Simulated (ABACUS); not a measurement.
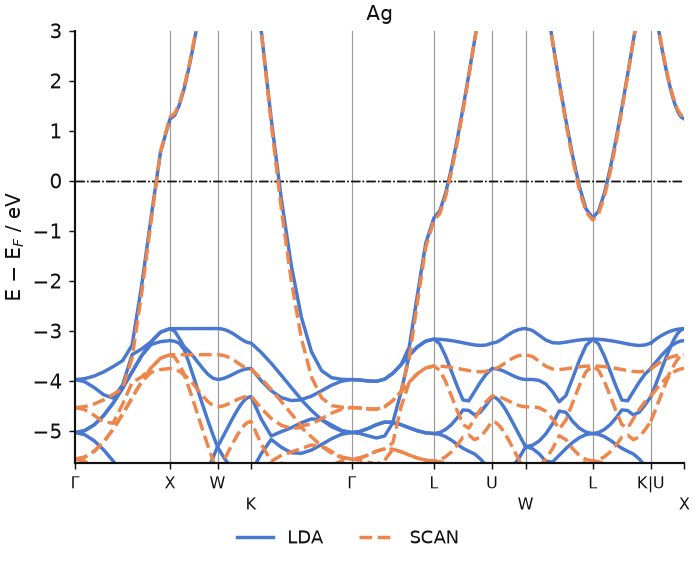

Band structures of fcc Ag, space group Fm-3m (No. 225), 1 atom in the primitive cell (cubic a = 4.085 Å), by two methods on the same cell. Each is counted from its own Fermi level.

> What changes from one method to the other?

Both give a metal. Levels within 1 eV of the Fermi level differ by 0.07 eV on average and by 0.20 eV at most (between K and Γ). Filled levels 1 to 5 eV under it lie 0.52 eV higher on average in LDA than in SCAN.

Settings. LDA: PseudoDojo NC SR 0.4.1 LDA standard, no spin polarisation, no spin-orbit coupling, 1184 eV cutoff, Fermi-Dirac smearing of 0.05 eV (ABACUS). SCAN: SG15 ONCV 1.2 PBE, no spin polarisation, no spin-orbit coupling, 1293 eV cutoff, Fermi-Dirac smearing of 0.05 eV (ABACUS).

The density is read from an earlier self-consistent run, whose mesh may be coarse. SCAN: the potentials were made for another functional.

Wall time of the runs: LDA band structure, 4.5 s on 4 MPI ranks of Intel Xeon Platinum 8488C (Sapphire Rapids); SCAN band structure, 16 s on 4 MPI ranks of AMD EPYC 9R14 (Zen 4). This isn't a like-for-like benchmark. The hosts were shared with other jobs, which can slow a run.
